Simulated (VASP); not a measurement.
# YVO4 (Wakefieldite-(Y)): what each functional gives, and what it costs, part 4 of 5

Which functional reproduces the measured band gap of YVO4 (Wakefieldite-(Y)), and what does it cost? The start is a cell from a database of measured crystal structures.

VASP 6.6.1, plane waves and PAW; the level of theory is named at each step.

So far, least gap on mesh and path (eV): step 2 (bands, level LDA) 2.83; step 3 (bands, level PBEsol) 2.89; step 4 (bands, level r2SCAN) 3.32; step 5 (bands, level TB-mBJ) 3.85; step 6 (bands, level BLYP) 2.93.

**7. Bands with SCAN**

This step: SCAN, spin-polarised from a ferromagnetic start; plane waves and PAW (Y_sv, V_sv, O) (VASP 6.6.1).

SCAN adds the kinetic-energy density; it is numerically more delicate than r2SCAN.

File INCAR:

```
SYSTEM = YVO4
PREC = Accurate
ENCUT = 520
EDIFF = 1E-06
NELM = 100
ISMEAR = 0
SIGMA = 0.02
LREAL = .FALSE.
ALGO = Normal
METAGGA = SCAN
LASPH = .TRUE.
NBANDS = 85
ISPIN = 2
MAGMOM = 0 0 2 2 0 0 0 0 0 0 0 0
LMAXMIX = 4
LORBIT = 11
LWAVE = .FALSE.
LCHARG = .FALSE.
KPAR = 2
NCORE = 4
```

File POSCAR:

```
YVO4
1.0
   -3.5591500000      3.5591500000      3.1446500000
    3.5591500000     -3.5591500000      3.1446500000
    3.5591500000      3.5591500000     -3.1446500000
Y V O
2 2 8
Direct
    0.7500000000      0.2500000000      0.5000000000
    0.0000000000      0.0000000000      0.0000000000
    0.5000000000      0.5000000000      0.0000000000
    0.2500000000      0.7500000000      0.5000000000
    0.5100000000      0.3258000000      0.1842000000
    0.0758000000      0.3916000000      0.3158000000
    0.1416000000      0.3258000000      0.8158000000
    0.0758000000      0.7600000000      0.6842000000
    0.2400000000      0.9242000000      0.3158000000
    0.6742000000      0.4900000000      0.8158000000
    0.6084000000      0.9242000000      0.6842000000
    0.6742000000      0.8584000000      0.1842000000
```

File KPOINTS:

```
Automatic mesh
0
Gamma
3 3 3
0 0 0
```

File KPOINTS_OPT:

```
Line mode
12
Line-mode
Reciprocal
  0.00000000   0.00000000   0.00000000 GAMMA
  0.00000000   0.00000000   0.50000000 X

  0.00000000   0.00000000   0.50000000 X
 -0.50000000   0.50000000   0.50000000 M

 -0.50000000   0.50000000   0.50000000 M
  0.00000000   0.00000000   0.00000000 GAMMA

  0.00000000   0.00000000   0.00000000 GAMMA
  0.44516056   0.44516056  -0.44516056 Z

  0.44516056   0.44516056  -0.44516056 Z
  0.25000000   0.25000000   0.25000000 P

  0.25000000   0.25000000   0.25000000 P
  0.00000000   0.50000000   0.00000000 N

  0.00000000   0.50000000   0.00000000 N
 -0.44516056   0.55483944   0.44516056 Z1

 -0.44516056   0.55483944   0.44516056 Z1
 -0.50000000   0.50000000   0.50000000 M

  0.00000000   0.00000000   0.50000000 X
  0.25000000   0.25000000   0.25000000 P
```

PAW data sets: Y_sv, V_sv and O (PBE family, release 64).

Started as:

```console
> mpirun -np 8 vasp_std
```

The program printed:

```text
[... set-up lines as in an earlier step ...]
 entering main loop
       N       E                     dE             d eps       ncg     rms          rms(c)
DAV:   1     0.869263044170E+03    0.86926E+03   -0.51340E+04  2048   0.118E+03
DAV:   2    -0.159217842968E+03   -0.10285E+04   -0.96470E+03  2196   0.368E+02
DAV:   3    -0.234537348157E+03   -0.75320E+02   -0.74086E+02  2472   0.107E+02
DAV:   4    -0.237399393929E+03   -0.28620E+01   -0.28109E+01  3104   0.150E+01
[...]
DAV:  18    -0.180355122269E+03   -0.30899E-05   -0.18019E-07  1224   0.236E-03    0.248E-03
DAV:  19    -0.180355123608E+03   -0.13393E-05   -0.42582E-08  1195   0.144E-03    0.104E-03
DAV:  20    -0.180355123523E+03    0.85560E-07   -0.19621E-08  1170   0.721E-04
   1 F= -.18035512E+03 E0= -.18035512E+03  d E =-.609102E-44  mag=     0.0000
 Start KPOINTS_OPT (optional k-point list driver)
k-point batch [1-6\108]
       N       E                     dE             ncg
DAV:   1    -0.206053504367E+04   -0.41909E+04     2056
DAV:   2    -0.808271790593E+04   -0.60222E+04     2239
DAV:   3    -0.850280009857E+04   -0.42008E+03     2392
DAV:   4    -0.851854766711E+04   -0.15748E+02     3248
DAV:   5    -0.851887355902E+04   -0.32589E+00     2344
DAV:   6    -0.851887835134E+04   -0.47923E-02     2247
DAV:   7    -0.851887846494E+04   -0.11360E-03     2368
DAV:   8    -0.851887846924E+04   -0.43006E-05     1744
DAV:   9    -0.851887846945E+04   -0.21129E-06     1624
[...]
k-point batch [103-108\108]
       N       E                     dE             ncg
DAV:   1    -0.206977124192E+04   -0.15576E+05     2064
DAV:   2    -0.809167231203E+04   -0.60219E+04     2236
DAV:   3    -0.851076632738E+04   -0.41909E+03     2480
DAV:   4    -0.852601831820E+04   -0.15252E+02     3200
DAV:   5    -0.852626629380E+04   -0.24798E+00     2218
DAV:   6    -0.852626956938E+04   -0.32756E-02     2280
DAV:   7    -0.852626965480E+04   -0.85420E-04     2267
DAV:   8    -0.852626965782E+04   -0.30197E-05     1920
DAV:   9    -0.852626965796E+04   -0.13242E-06     1501
```

Elapsed: 37 min, on 8 MPI ranks of AMD EPYC 7571, shared host; peak memory 2.5 GiB; 4.2 h of CPU time.

Parts of OUTCAR (step 7):

```text
  Total       -0.0366837     -0.0366837      0.0683260      0.0000000     -0.0000000      0.0000000
  in kB       -0.3688574     -0.3688574      0.6870237      0.0000000     -0.0000000      0.0000000
  external PRESSURE =      -0.0168970 kB  Pullay stress =       0.0000000 kB

 POSITION                                       TOTAL-FORCE (eV/Angst)
 -----------------------------------------------------------------------------------
     -0.00000      3.55915      1.57232        -0.000000      0.000000     -0.000000
      0.00000      0.00000      0.00000        -0.000000      0.000000     -0.000000
      0.00000      0.00000      3.14465        -0.000000      0.000000     -0.000000
      3.55915     -0.00000      1.57232        -0.000000      0.000000     -0.000000
      0.00000      1.31119      2.04905        -0.000000      0.055689     -0.021661
      2.24796      0.00000      0.47673        -0.055689      0.000000     -0.021661
      3.55915      2.24796     -1.09560        -0.000000     -0.055689     -0.021661
      4.87034      0.00000      0.47673         0.055689      0.000000     -0.021661
      3.55915     -1.31119      2.66792        -0.000000     -0.055689      0.021661
      2.24796      3.55915      1.09560        -0.055689      0.000000      0.021661
      3.55915      1.31119      2.66792        -0.000000      0.055689      0.021661
      1.31119     -0.00000      4.24025         0.055689      0.000000      0.021661
 -----------------------------------------------------------------------------------
    total drift:                                0.000000      0.000000     -0.000000

  FREE ENERGIE OF THE ION-ELECTRON SYSTEM (eV)
  ---------------------------------------------------
  free  energy   TOTEN  =      -180.3551235228 eV

  energy  without entropy=     -180.3551235228  energy(sigma->0) =     -180.35512352

 magnetization (x)
# of ion       s       p       d       f       tot
--------------------------------------------------
    1       -0.000   0.000  -0.000   0.000   0.000
    2       -0.000   0.000  -0.000   0.000   0.000
    3       -0.000  -0.000  -0.000   0.000  -0.000
    4       -0.000  -0.000  -0.000   0.000  -0.000
    5        0.000   0.000   0.000   0.000   0.000
    6        0.000   0.000   0.000   0.000   0.000
    7        0.000   0.000   0.000   0.000   0.000
    8        0.000   0.000   0.000   0.000   0.000
    9        0.000   0.000   0.000   0.000   0.000
   10        0.000   0.000   0.000   0.000   0.000
   11        0.000   0.000   0.000   0.000   0.000
   12        0.000   0.000   0.000   0.000   0.000
--------------------------------------------------
tot         -0.000  -0.000  -0.000   0.000  -0.000

[... 2 parts as in an earlier step ...]

[... 1 further part left out ...]
[key lines of the parts left out:]
E-fermi :   1.1753
```

Both spin channels agree. The electronic bands at the labelled points (eV, zero at the valence-band top; v1 is the highest filled band, c1 the lowest empty one):

| point | v4 | v3 | v2 | v1 | c1 | c2 | c3 | c4 |
| --- | --- | --- | --- | --- | --- | --- | --- | --- |
| Γ | -0.40 | -0.39 | -0.39 | 0.00 | 3.31 | 4.04 | 4.24 | 4.25 |
| X | -0.78 | -0.78 | -0.37 | -0.37 | 4.01 | 4.01 | 4.15 | 4.15 |
| M | -0.81 | -0.81 | -0.56 | -0.56 | 4.06 | 4.06 | 4.31 | 4.31 |
| Γ | -0.40 | -0.39 | -0.39 | 0.00 | 3.31 | 4.04 | 4.24 | 4.25 |
| Z | -0.85 | -0.85 | -0.49 | -0.49 | 4.06 | 4.09 | 4.24 | 4.35 |
| P | -0.86 | -0.86 | -0.32 | -0.32 | 4.17 | 4.17 | 4.18 | 4.18 |
| N | -0.85 | -0.76 | -0.16 | -0.14 | 4.03 | 4.16 | 4.17 | 4.17 |
| Z1 | -0.85 | -0.85 | -0.49 | -0.49 | 4.06 | 4.09 | 4.24 | 4.35 |
| M | -0.81 | -0.81 | -0.56 | -0.56 | 4.06 | 4.06 | 4.31 | 4.31 |
| jump to X | -0.78 | -0.78 | -0.37 | -0.37 | 4.01 | 4.01 | 4.15 | 4.15 |
| P | -0.86 | -0.86 | -0.32 | -0.32 | 4.17 | 4.17 | 4.18 | 4.18 |

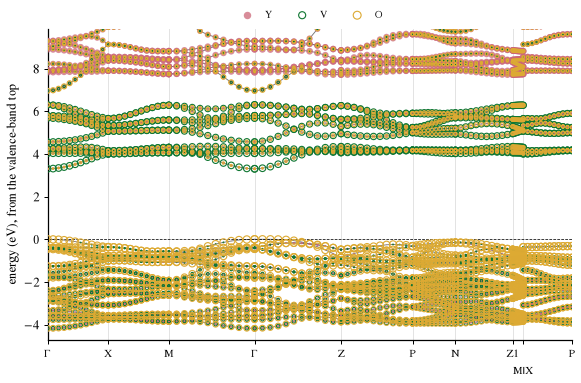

Electronic bands along the path; dots are coloured as in the legend, and their area grows with the weight.

The gap is 3.31 eV, direct. Against LDA that is +0.48 eV; this run took 2.3 times the core time. The direct gap lies -0.49 eV from the measured 3.80 eV.

**8. Starting orbitals for the hybrid**

This step: PBEsol, spin-polarised from a ferromagnetic start; plane waves and PAW (Y_sv, V_sv, O) (VASP 6.6.1).

A hybrid converges badly from random orbitals, so a cheap semilocal run writes a WAVECAR on the same mesh first.

File INCAR:

```
SYSTEM = YVO4
PREC = Accurate
ENCUT = 520
EDIFF = 1E-05
NELM = 100
ISMEAR = 0
SIGMA = 0.02
LREAL = .FALSE.
ALGO = Normal
GGA = PS
NBANDS = 69
ISPIN = 2
MAGMOM = 0 0 2 2 0 0 0 0 0 0 0 0
LASPH = .TRUE.
LMAXMIX = 4
LORBIT = 11
LWAVE = .TRUE.
LCHARG = .FALSE.
KPAR = 2
NCORE = 4
```

POSCAR is that of step 7.

KPOINTS is that of step 7.

Started as:

```console
> mpirun -np 8 vasp_std
```

The program printed:

```text
[... set-up lines as in an earlier step ...]
 entering main loop
       N       E                     dE             d eps       ncg     rms          rms(c)
DAV:   1     0.983587924395E+03    0.98359E+03   -0.52535E+04  1656   0.143E+03
DAV:   2    -0.504389457225E+02   -0.10340E+04   -0.97722E+03  1804   0.418E+02
DAV:   3    -0.134580125998E+03   -0.84141E+02   -0.83162E+02  2051   0.125E+02
DAV:   4    -0.137525097389E+03   -0.29450E+01   -0.29355E+01  2584   0.199E+01
DAV:   5    -0.137597929539E+03   -0.72832E-01   -0.72800E-01  2155   0.275E+00    0.893E+01
DAV:   6    -0.122369733235E+03    0.15228E+02   -0.11718E+02  2119   0.776E+01    0.487E+01
DAV:   7    -0.117546471019E+03    0.48233E+01   -0.97624E+01  1949   0.797E+01    0.512E+01
DAV:   8    -0.113425765422E+03    0.41207E+01   -0.12086E+01  1932   0.169E+01    0.261E+01
DAV:   9    -0.111640297016E+03    0.17855E+01   -0.32282E+00  2257   0.164E+01    0.784E+00
DAV:  10    -0.111570385119E+03    0.69912E-01   -0.60885E-01  1889   0.430E+00    0.261E+00
DAV:  11    -0.111544029951E+03    0.26355E-01   -0.15063E-01  1980   0.162E+00    0.625E-01
DAV:  12    -0.111544201662E+03   -0.17171E-03   -0.10436E-02  2043   0.459E-01    0.315E-01
DAV:  13    -0.111544414800E+03   -0.21314E-03   -0.65892E-04  2123   0.114E-01    0.140E-01
DAV:  14    -0.111544438971E+03   -0.24171E-04   -0.15714E-04  2070   0.944E-02    0.901E-02
DAV:  15    -0.111544441348E+03   -0.23765E-05   -0.33558E-05  1616   0.320E-02
   1 F= -.11154444E+03 E0= -.11154444E+03  d E =-.111615E-13  mag=     0.0000
 writing wavefunctions
```

Run time: 96 s. Hardware: 8 MPI ranks; peak memory 1.7 GiB.

From OUTCAR (step 8):

```text
   k-points           NKPTS =      6   k-points in BZ     NKDIM =      6   number of bands    NBANDS=     69

   NELECT =      96.0000    total number of electrons

 E-fermi :   1.3707

 spin component 1
 k-point     1 :       0.0000    0.0000    0.0000
  band No.  band energies     occupation
    ...
     44       0.8736      1.00000
     45       0.8736      1.00000
     46       0.8744      1.00000
     47       0.8744      1.00000
     48       1.2721      1.00000
     49       4.1633      0.00000
     50       4.8836      0.00000
     51       5.1071      0.00000
     52       5.1606      0.00000
     53       5.4702      0.00000
    ...

 k-point     2 :       0.3333    0.0000    0.0000
  band No.  band energies     occupation
    ...
     44       0.3365      1.00000
     45       0.6277      1.00000
     46       0.7255      1.00000
     47       1.0471      1.00000
     48       1.1931      1.00000
     49       4.6948      0.00000
     50       4.9730      0.00000
     51       5.0694      0.00000
     52       5.1222      0.00000
     53       5.9115      0.00000
    ...

  Total       -0.4351866     -0.4351866     -1.6950401      0.0000000      0.0000000      0.0000000
  in kB       -4.3758379     -4.3758379    -17.0437701      0.0000000      0.0000000      0.0000000
  external PRESSURE =      -8.5984820 kB  Pullay stress =       0.0000000 kB

 POSITION                                       TOTAL-FORCE (eV/Angst)
 -----------------------------------------------------------------------------------
     -0.00000      3.55915      1.57232        -0.000000      0.000000     -0.000000
      0.00000      0.00000      0.00000        -0.000000      0.000000     -0.000000
      0.00000      0.00000      3.14465        -0.000000      0.000000     -0.000000
      3.55915     -0.00000      1.57232        -0.000000      0.000000     -0.000000
      0.00000      1.31119      2.04905        -0.000000      0.149321     -0.111782
      2.24796      0.00000      0.47673        -0.149321      0.000000     -0.111782
      3.55915      2.24796     -1.09560        -0.000000     -0.149321     -0.111782
      4.87034      0.00000      0.47673         0.149321      0.000000     -0.111782
      3.55915     -1.31119      2.66792        -0.000000     -0.149321      0.111782
      2.24796      3.55915      1.09560        -0.149321      0.000000      0.111782
      3.55915      1.31119      2.66792        -0.000000      0.149321      0.111782
      1.31119     -0.00000      4.24025         0.149321      0.000000      0.111782
 -----------------------------------------------------------------------------------
    total drift:                                0.000000      0.000000     -0.000000

  FREE ENERGIE OF THE ION-ELECTRON SYSTEM (eV)
  ---------------------------------------------------
  free  energy   TOTEN  =      -111.5444413477 eV

  energy  without entropy=     -111.5444413477  energy(sigma->0) =     -111.54444135

 magnetization (x)
# of ion       s       p       d       f       tot
--------------------------------------------------
    1        0.000  -0.000  -0.000  -0.000  -0.000
    2        0.000  -0.000  -0.000  -0.000  -0.000
    3       -0.000  -0.000  -0.000   0.000  -0.000
    4       -0.000  -0.000  -0.000   0.000  -0.000
    5       -0.000  -0.000   0.000   0.000  -0.000
    6       -0.000  -0.000   0.000   0.000  -0.000
    7       -0.000  -0.000   0.000   0.000  -0.000
    8       -0.000  -0.000   0.000   0.000  -0.000
    9       -0.000  -0.000   0.000   0.000  -0.000
   10       -0.000  -0.000   0.000   0.000  -0.000
   11       -0.000  -0.000   0.000   0.000  -0.000
   12       -0.000  -0.000   0.000   0.000  -0.000
--------------------------------------------------
tot         -0.000  -0.000  -0.000  -0.000  -0.000

[... 8 parts as in an earlier step ...]

[... 13 further parts left out ...]
```

The gap is read on the k-mesh alone, so it is an upper bound where the band edges lie off the mesh.

A gap read on the k-mesh alone can miss the band edges.

This step gave:

* electronic cycles: 15
* bands: 69
* free energy (TOTEN): -111.5444 eV
* Fermi energy: 1.371 eV
* pressure: -0.8598 GPa
* valence top at k: 0, 0, 0
* gap on the k-mesh: 2.891 eV
* least direct gap on the k-mesh: 2.891 eV

Force by atom:

| atom | x (eV/Å) | y (eV/Å) | z (eV/Å) | size |
| --- | --- | --- | --- | --- |
| Y1 | 0.000 | 0.000 | 0.000 | 0.000 |
| Y2 | 0.000 | 0.000 | 0.000 | 0.000 |
| V3 | 0.000 | 0.000 | 0.000 | 0.000 |
| V4 | 0.000 | 0.000 | 0.000 | 0.000 |
| O5 | 0.000 | 0.149 | -0.112 | 0.187 |
| O6 | -0.149 | 0.000 | -0.112 | 0.187 |
| O7 | 0.000 | -0.149 | -0.112 | 0.187 |
| O8 | 0.149 | 0.000 | -0.112 | 0.187 |
| O9 | 0.000 | -0.149 | 0.112 | 0.187 |
| O10 | -0.149 | 0.000 | 0.112 | 0.187 |
| O11 | 0.000 | 0.149 | 0.112 | 0.187 |
| O12 | 0.149 | 0.000 | 0.112 | 0.187 |

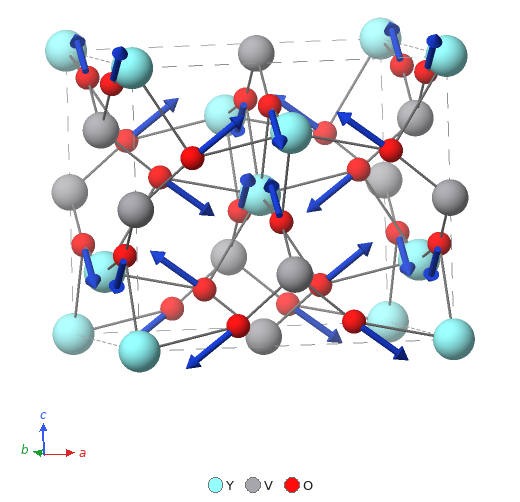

Force as arrows, the longest 0.187 eV/Å. Some periodic images of atoms are drawn too.

(Continued in part 5 of 5.)

[Lines on the potential files, build, host, timing and source positions are cut from VASP's logs without a mark.]

[Logs are printed without paths, hosts, clocks, repeated set-up lines and the standing remarks that a program may print on its own settings, such as how far it seeks lower states.]

[Hosts, paths, dates, database ids (printed as entryN), source tags and the programs' standing remarks are cut or masked in the printed files.]

[A measured line is paired with the nearest computed mode of its activity, which favours agreement.]

[In band tables of VASP the shares of atoms and orbitals are scaled to a sum of 1 inside the atoms' spheres.]
